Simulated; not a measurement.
**Where Bi_B puts its levels in the gap of BP (F-43m)**

Charge states of Bi_B in BP (F-43m), set against the band edges. Model: a cell of 54 host atoms with 1 B taken out and 1 Bi put in.

Main program and level: unnamed code; place-levels on r2SCAN runs: charge-transition levels and formation energies with image-charge correction and potential alignment at the atomic sites; PAW set soft_1.

### 1. Set-up

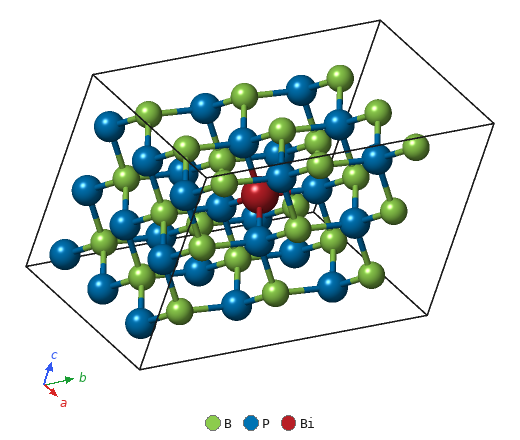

The starting structure, seen slightly off an axis (boron green, phosphorus blue, bismuth red).

The cell holds 54 atoms: 26 B, 27 P and 1 Bi. Its edges and angles: a = 9.623 Å, b = 9.623 Å, c = 9.623 Å, α = 60.0°, β = 60.0°, γ = 60.0°. It derives from BP (space group F-43m). Nearest the centre at fractional (0.667, 0.333, 0.667): Bi47 at 0.00 Å, P22 at 1.96 Å, P40 at 1.96 Å, P24 at 1.96 Å, P28 at 1.96 Å, B41 at 3.21 Å, B35 at 3.21 Å, B29 at 3.21 Å.

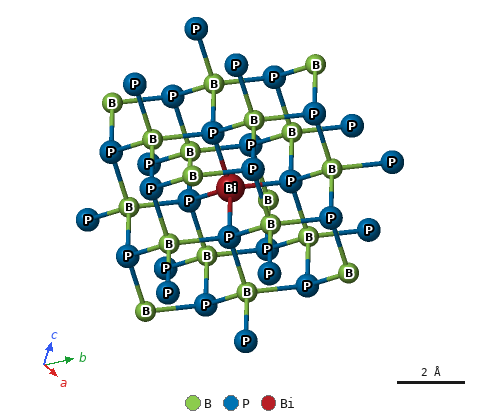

The atoms within 5 Å of the centre.

Structure file:

```xyz
54
Lattice="0.0000 6.8046 6.8046 6.8046 0.0000 6.8046 6.8046 6.8046 0.0000" Properties=species:S:1:pos:R:3 pbc="T T T"
B     0.0000    0.0000    0.0000
P     3.4023    3.4023    3.4023
B     2.2682    2.2682    0.0000
P     5.6705    5.6705    3.4023
B     4.5364    4.5364    0.0000
P     7.9386    7.9386    3.4023
B     2.2682    0.0000    2.2682
P     5.6705    3.4023    5.6705
B     4.5364    2.2682    2.2682
P     7.9386    5.6705    5.6705
B     6.8046    4.5364    2.2682
P    10.2068    7.9386    5.6705
B     4.5364    0.0000    4.5364
P     7.9386    3.4023    7.9386
B     6.8046    2.2682    4.5364
P    10.2068    5.6705    7.9386
B     9.0727    4.5364    4.5364
P    12.4750    7.9386    7.9386
B     0.0000    2.2682    2.2682
P     3.4023    5.6705    5.6705
B     2.2682    4.5364    2.2682
P     5.6705    7.9386    5.6705
B     4.5364    6.8046    2.2682
P     7.9386   10.2068    5.6705
B     2.2682    2.2682    4.5364
P     5.6705    5.6705    7.9386
B     4.5364    4.5364    4.5364
P     7.9386    7.9386    7.9386
B     6.8046    6.8046    4.5364
P    10.2068   10.2068    7.9386
B     4.5364    2.2682    6.8046
P     7.9386    5.6705   10.2068
B     6.8046    4.5364    6.8046
P    10.2068    7.9386   10.2068
B     9.0727    6.8046    6.8046
P    12.4750   10.2068   10.2068
B     0.0000    4.5364    4.5364
P     3.4023    7.9386    7.9386
B     2.2682    6.8046    4.5364
P     5.6705   10.2068    7.9386
B     4.5364    9.0727    4.5364
P     7.9386   12.4750    7.9386
B     2.2682    4.5364    6.8046
P     5.6705    7.9386   10.2068
B     4.5364    6.8046    6.8046
P     7.9386   10.2068   10.2068
Bi    6.8046    9.0727    6.8046
P    10.2068   12.4750   10.2068
B     4.5364    4.5364    9.0727
P     7.9386    7.9386   12.4750
B     6.8046    6.8046    9.0727
P    10.2068   10.2068   12.4750
B     9.0727    9.0727    9.0727
P    12.4750   12.4750   12.4750
```

Screening for the image-charge correction: ε∞ = 9.31, ε0 = 9.42, computed on the host (DFPT, PBEsol, on the r2SCAN cell), and a cell off the functional's own equilibrium shifts the ionic part.

The cell's shortest repeat is 9.6 Å.

### 2. What was run first

A transition level is the Fermi level at which two charge states cost the same, so each charge needs its own total energy, at its own relaxed structure.

Each atom starts 0.05 Å or so off its site in a random direction: a symmetric start keeps its symmetry, and would miss off-centre moves and Jahn–Teller distortions. Forces are taken on a 2×2×2 shifted mesh. The cell holds 1 electron more than the neutral one, with a uniform background that keeps it neutral on the whole. The electron count is odd, so at least one spin is unpaired; this run locks the moment at 1 μB.

The sampling was tested on the host first: at the k-points planned (1x1x1 shifted 0.25 0.25 0.25) its energy lies 0.152 eV an atom from the dense-mesh value, so the final energies take a denser sampling.

One of the inputs; charge, spin and start change from state to state.

Input file qm1_M1.relax/input.yaml:

```yaml
crystal:
  lattice:
    - [0.0, 2.26818541, 2.26818541]
    - [2.26818541, 0.0, 2.26818541]
    - [2.26818541, 2.26818541, 0.0]
  atoms:
    - { symbol: B, position: [0.0, 0.0, 0.0] }
    - { symbol: P, position: [0.75, 0.75, 0.75] }
  supercell: [3, 3, 3]
  defects: [{ substitution: { at: 46, symbol: Bi } }]
total_charge: -1
basis:
  ecutwfc: 500
  xc_grid: 2
hamiltonian:
  xc: r2scan
  pseudopotentials: { kind: paw, paw: { folder: soft_1 } }
kpoints:
  mp_grid: { grid: [2, 2, 2], shift: [0.5, 0.5, 0.5] }
magnetization:
  spin_polarized: true
  initial_magnetization: 1
  spin_locking: { lock_magnetization: hard }
scf:
  occupations: { method: fixed }
  max_iter: 60
output:
  forces: true
  charged_corrections: { epsilon: 9.31, static_epsilon: 9.42 }
relax:
  f_tol: 0.02
  max_steps: 80
  random_displacement: { amplitude: 0.05, seed: 6112 }
checkpoint:
  write: "../qm1_M1.relax.run"
  compress: false
  write_wavefunctions: true
  write_every: 100000
```

Started as:

```sh
$ dft run input.yaml --threads 4 --pin off --max-ram 7536MiB --backend cpu --events-out ev --progress --plain --runs-dir out
```

The run of this state that the levels use, under r2SCAN:

Input file qm1_M1.point/input.yaml:

```yaml
crystal:
  checkpoint: "../qm1_M1.relax.run"
  host: checkpoint
total_charge: -1
basis:
  ecutwfc: 500
  xc_grid: 2
hamiltonian:
  xc: r2scan
  pseudopotentials: { kind: paw, paw: { folder: soft_1 } }
kpoints:
  mp_grid: { grid: [2, 2, 2], shift: [0.5, 0.5, 0.5] }
magnetization:
  spin_polarized: true
  initial_magnetization: 1
  spin_locking: { lock_magnetization: hard }
scf:
  occupations: { method: fixed }
  max_iter: 60
output:
  forces: true
  eigenvalues: true
  charged_corrections:
    epsilon: 9.31
    static_epsilon: 9.42
    defect_position: [0.666667, 0.333333, 0.666667]
  eigenstates: { localisation: true }
  populations: true
  efg: {}
  band_densities: [{ bands: [v1, v1] }, { bands: [c1, c1] }]
  write_density: true
  write_potential: true
  volumetric_format: npy
checkpoint:
  read: "../qm1_M1.relax.run"
  write: "../qm1_M1.point.run"
  compress: false
  write_wavefunctions: false
  write_every: 100000
```

Relaxations under r2SCAN at a 2×2×2 shifted mesh; times on 4 threads of Arm Neoverse V2, shared host:

| charge | moment (μB) | occupations | outcome | steps | largest displacement against the far atoms (Å) | time |
| --- | --- | --- | --- | --- | --- | --- |
| −1 | 1 | fixed | converged | 19 | 0.82 | 14 min |
| 0 | 0 | fixed | converged | 6 | 0.48 | 2.3 min |
| +1 | 1 | fixed | converged | 7 | 0.44 | 6.2 min |
| 0 | 2 | fixed | converged | 15 | 0.46 | 13 min |

Single points under r2SCAN at a 2×2×2 shifted mesh; times on 4 threads of Arm Neoverse V2, shared host:

| charge | moment (μB) | occupations | outcome | time |
| --- | --- | --- | --- | --- |
| −1 | 1 | fixed | converged | 56 s |
| 0 | 0 | fixed | converged | 24 s |
| +1 | 1 | fixed | converged | 54 s |
| 0 | 2 | fixed | converged | 55 s |

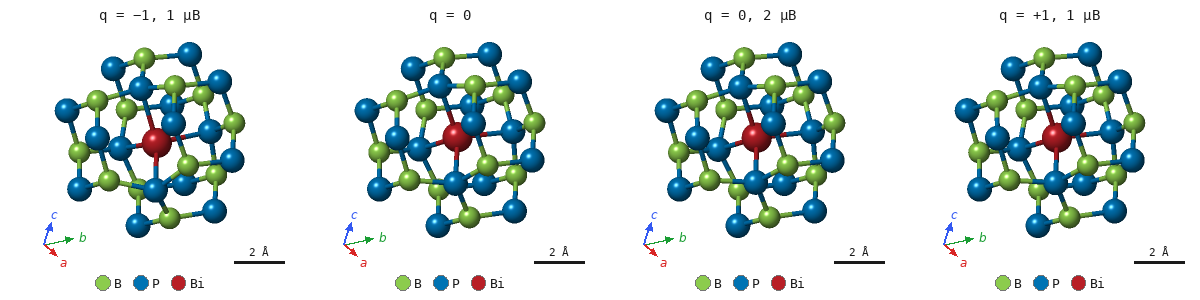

The structures near the centre after relaxation with r2SCAN, by charge.

Distances (Å) from Bi47 to the nearest atoms after relaxation with r2SCAN:

| charge | moment (μB) | 1. | 2. | 3. | 4. | 5. | 6. |
| --- | --- | --- | --- | --- | --- | --- | --- |
| −1 | 1 | P 2.43 | P 2.43 | P 2.43 | P 2.51 | B 3.07 | B 3.07 |
| 0 | 0 | P 2.42 | P 2.42 | P 2.42 | P 2.42 | B 3.22 | B 3.22 |
| 0 | 2 | P 2.40 | P 2.40 | P 2.41 | P 2.41 | B 3.25 | B 3.25 |
| +1 | 1 | P 2.39 | P 2.39 | P 2.39 | P 2.40 | B 3.25 | B 3.26 |

### 3. Levels against the band edges, r2SCAN

A charged cell interacts with its images and the background, and its potential has another zero than the host's. place-levels removes the first by a point-charge model, screened by the static dielectric constant since the ions have relaxed around the charge, and the second by comparing potentials at atoms far from the defect.

The host is a run of the defect-free crystal in the same cutoffs, grids and k-points, so that basis and sampling errors cancel in part in the differences. The host is run in a cell of 2 atoms on a matching mesh. Its band edges are searched through the zone by a band path, so the gap is smaller than, or equal to, that on the mesh. Chemical potentials are energies per atom of B (alpha-rhombohedral (B12)) and Bi (A7 rhombohedral), run with the same functional and cutoff.

Input file levels.point.yaml:

```yaml
host:
  run: host.point.run
states: [qm1_M1.point.run, q0.point.run, qp1_M1.point.run, q0_M2.point.run]
geometry_from:
  qm1_M1.point.run: qm1_M1.relax.run
  q0.point.run: q0.relax.run
  qp1_M1.point.run: qp1_M1.relax.run
  q0_M2.point.run: q0_M2.relax.run
  host.point.run: host.relax.run
chemical_potentials:
  B:
    energy: -156.554104
    dataset: <sha256 of the dataset>
  Bi:
    energy: -12413.333252
    dataset: "<sha256 of the dataset>"
epsilon: 9.31
static_epsilon: 9.42
vertical:
  - { from: qm1_M1.point.run, to: qm1_M1.point_neutral.run }
  - { from: qp1_M1.point.run, to: qp1_M1.point_neutral.run }
```

Started as:

```sh
$ dft place-levels levels.point.yaml -- --threads 4 --pin off --max-ram 7536MiB
```

Numbers of over 12 decimals in the logs are rounded to 6 here.

Log:

```text
[... repeated set-up lines and file paths are left out, and long positions are rounded to six places ...]
(+1/0) 0.899 eV above the valence edge, 0.508 eV under the conduction edge
(0/-1) 1.498 eV above the valence edge (+2.021 eV without the band-filling correction), in the conduction band
formation energy of charge +1: +7.580 eV with the Fermi level at the valence edge
formation energy of charge 0: +8.479 eV with the Fermi level at the valence edge
formation energy of charge -1: +9.977 eV with the Fermi level at the valence edge
vertical -1 to 0: no energy, since no alignment is typed
  the change from vertical[0].from (qm1_M1.point.run) to vertical[0].to (qm1_M1.point_neutral.run): by its potential at epsilon 9.31 it stands at 0.372 0.249 0.581, with an rms radius of about 4.5 Å (3.0 2.4 2.4 Å across the planes of the cell's vectors); [...]
vertical +1 to 0: no energy, since no alignment is typed
  the change from vertical[1].from (qp1_M1.point.run) to vertical[1].to (qp1_M1.point_neutral.run): by its potential at epsilon 9.31 it stands at 0.591 0.257 0.589, with an rms radius of about 3.6 Å (2.1 2.1 2.1 Å across the planes of the cell's vectors); [...]
  edges by r2scan, gap 1.407 eV; the host is sampled to repeats of 19.25 Å
  the defect's cells are sampled to repeats of 19.25 Å, like sampling
  charge +1: -37009.0194 eV with its correction of +0.817 eV, at epsilon 9.42, aligned at sites: +0.5592 eV, mean over 19 atomic sites at or beyond 4.81 Å from the defect at [0.6667, 0.3333, 0.6667], with +0.000000 for the charge's moments and without [...]
  charge 0: +0.000 eV for its dipole among its images, +0.000 omitted
  charge -1: -36987.6399 eV with its correction of -0.424 eV, at epsilon 9.42, aligned at sites: +0.6812 eV, mean over 19 atomic sites at or beyond 4.81 Å from the defect at [0.6667, 0.3333, 0.6667], with +0.000000 for the charge's moments and without [...]
  charge 0: states[3] (q0_M2.point.run) stands 0.761 eV higher, with a moment of 2.00 μB against 0.00
  of states[2] (qp1_M1.point.run): it parts from the run at its places by a charge that spreads by about 2.1 Å along one vector (1.4 Å or more is wide), by its potential at epsilon 9.31, taken for that of held ions (one typed too small widens it), where the [...]
  of states[1] (q0.point.run): its alignment with the host at atomic sites is doubtful: the mean over the far sites moves by +0.0509 eV from their farther parts to their nearer, more than 0.05 eV. [...]
  of states[0] (qm1_M1.point.run): it parts from the run at its places by a charge that spreads by about 3 Å along one vector (1.4 Å or more is wide), by its potential at epsilon 9.31, taken for that of held ions (one typed too small widens it), where the [...]
  of states[3] (q0_M2.point.run): its moments are held at its close (magnetization.spin_locking), by a field of 0.347 eV a Bohr magneton, and its energy and levels are of the state that this holds: a run that lets them go can end lower; band_overlap_at_count; [...]
  of vertical[0].from (qm1_M1.point.run): band_overlap_at_count; stability_check_not_made; of the run under geometry_from: band_overlap_at_count; [...]
  of vertical[1].from (qp1_M1.point.run): stability_check_not_made; [...]
```

Elapsed: 0.28 s, on 4 threads of Arm Neoverse V2, shared host.

Levels between the charges placed, in eV above the valence top:

|  | gap (eV) | (+1/0) | (0/−1) |
| --- | --- | --- | --- |
| r2SCAN | 1.41 | 0.90 | 1.50 |

Corrections by state:

| charge | moment (μB) | image terms and alignment (eV) | band filling (eV) | ε used | over the lowest of its charge, as the program ranks them, band filling apart (eV) |
| --- | --- | --- | --- | --- | --- |
| +1 | 1.0 | 0.817 | - | 9.42 | 0.000 |
| 0 | 0.0 | 0.000 | - | - | 0.000 |
| −1 | 1.0 | -0.424 | -0.524 | 9.42 | 0.000 |
| 0 | 2.0 | 0.000 | - | - | 0.761 |

The charged structures listed were also run neutral, and place-levels reads from each pair, by the potential or the spins, how wide the charge is by which they differ; that can be the carrier of either run.

| charge | rms radius (Å) | spread where it is widest against the cell (Å) | wide from (Å) | reading |
| --- | --- | --- | --- | --- |
| +1 | 3.6 | 2.06 | 1.36 | wide |
| −1 | 4.5 | 2.97 | 1.36 | wide |

The neutral runs of these pairs need not share the spin of the lowest neutral state, and very wide values only mean spread over the cell.

From the program's caveats on the states, each cut to its opening words:

- charge +1 (1 μB): it parts from the run at its places by a charge that spreads by about 2.1 Å along one vector (1.4 Å or more is wide), by its potential at epsilon 9.31, taken [...]
- charge +1 (1 μB), −1 (1 μB), 0 (2 μB): flagged: stability check not made
- charge 0: its alignment with the host at atomic sites is doubtful: the mean over the far sites moves by +0.0509 eV from their farther parts to their nearer, more than [...]
- charge −1 (1 μB): it parts from the run at its places by a charge that spreads by about 3 Å along one vector (1.4 Å or more is wide), by its potential at epsilon 9.31, taken for [...]
- charge −1 (1 μB): a band-filling correction moves a carrier to the host's band edge, which changes its energy by -0.524 eV
- charge −1 (1 μB): its alignment with the host at atomic sites is doubtful: the mean over the far sites moves by +0.0828 eV from their farther parts to their nearer, more than [...]
- charge −1 (1 μB), 0 (2 μB): filled levels lie above empty ones at the fixed electron count
- charge 0 (2 μB): its moments are held at its close (magnetization.spin_locking), by a field of 0.347 eV a Bohr magneton, and its energy and levels are of the state that this [...]

The host's formation energy from the elements is -0.484 eV per atom; it sets how far the chemical potentials can move.

Limit set by the element alone; other compounds of these elements are not counted. Chemical potentials from the elements' reference states: B 0.00 eV, P -0.97 eV, Bi 0.00 eV. Formation energy by charge state (B-rich; gap 1.41 eV):

| charge | at valence top (eV) | at conduction bottom (eV) | correction included (eV) |
| --- | --- | --- | --- |
| +1 | 7.58 | 8.99 | 0.82 |
| 0 | 8.48 | 8.48 | 0.00 |
| −1 | 9.98 | 8.57 | -0.95 |

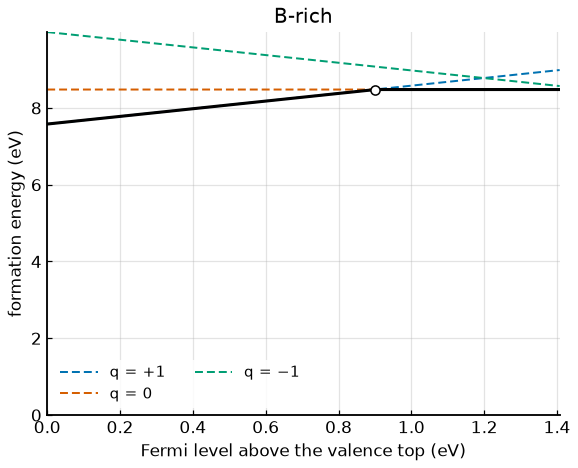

Formation energy against Fermi level; the thick line follows the lowest charge state and circles mark the transition levels.

Limit set by the element alone; other compounds of these elements are not counted. Chemical potentials from the elements' reference states: P 0.00 eV, B -0.97 eV, Bi 0.00 eV. Formation energy by charge state (P-rich; gap 1.41 eV):

| charge | at valence top (eV) | at conduction bottom (eV) | correction included (eV) |
| --- | --- | --- | --- |
| +1 | 6.61 | 8.02 | 0.82 |
| 0 | 7.51 | 7.51 | 0.00 |
| −1 | 9.01 | 7.60 | -0.95 |

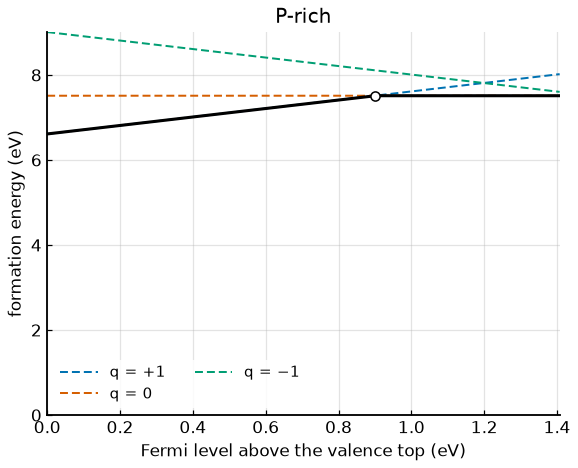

Formation energy against Fermi level; the thick line follows the lowest charge state and circles mark the transition levels.

Charge transition levels, in eV, zero at the valence-band top of the host:

|  | conduction bottom | valence top |
| --- | --- | --- |
| Bi_B | 1.41 | 0.00 |

|  | level | energy (eV) |
| --- | --- | --- |
| Bi_B | (+1/0) | 0.90 |
| Bi_B | (0/−1) | 1.50 |

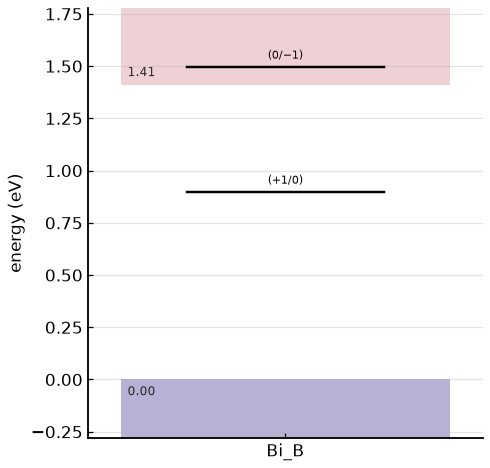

Charge transition levels. Shaded: valence and conduction bands.

### 4. Results

| Property | Result |
| --- | --- |
| gap of the host | 1.41 eV (r2SCAN) |
| level (plus 1/0) | 0.90 eV above the valence top |
| level (0/minus 1) | 1.50 eV above the valence top, past the conduction bottom (2.02 eV above the valence top without the band-filling term) |
| lowest of the charges placed, just above the valence top (0.02 eV) | +1 |
| lowest of the charges placed, just below the conduction bottom (0.02 eV) | 0 |
| lowest formation energy at mid-gap of the charges run, B-rich | 8.28 eV |
| lowest formation energy at mid-gap of the charges run, P-rich | 7.32 eV |

In words: Of the charges placed (−1, 0 and +1), the lowest changes at 0.90 eV (+1/0) above the valence top, in a gap of 1.41 eV. (+1/0) lies nearer to a band edge than the share of the finite-size correction in it (0.82 eV), and that correction holds for a localised charge alone. Charges above +1 were not placed, so these runs say nothing of levels that involve them. States placed: +1 at 1 μB; 0 at 0 μB and 2 μB; −1 at 1 μB. Other spin states or structures, where not listed, weren't placed. The program finds carriers beyond a band edge of the host and adds a band-filling term at charge −1 (-0.52 eV); steps to such a charge show no bound level, and a defect level inside a band would be read the same way. Bi is taken at its element; compounds, which aren't counted here, bound the chemical potentials and would shift these formation energies. The program doubts the alignment of potentials for at least one state, a sign that the cell is small. What this leaves open: r2SCAN makes the gap too small and tends to spread out bound carriers; spin–orbit coupling, which can matter with heavy atoms, is left out.

[Logs are printed without paths, hosts, clocks, repeated set-up lines and the standing remarks that a program may print on its own settings, such as how far it seeks lower states.]

[Hosts, paths, dates, database ids (printed as entryN), source tags and the programs' standing remarks are cut or masked in the printed files.]

[Where a table of states has a column of steps, it counts the stored structures, which are thinned; the runs took as many ionic steps or more.]

[A defect's name tells the site on which it was built; relaxed atoms can leave that site.]

[For some hosts the program warned that the k-mesh of the response run may be too coarse for force constants and the static dielectric constant; such warnings are not shown here.]
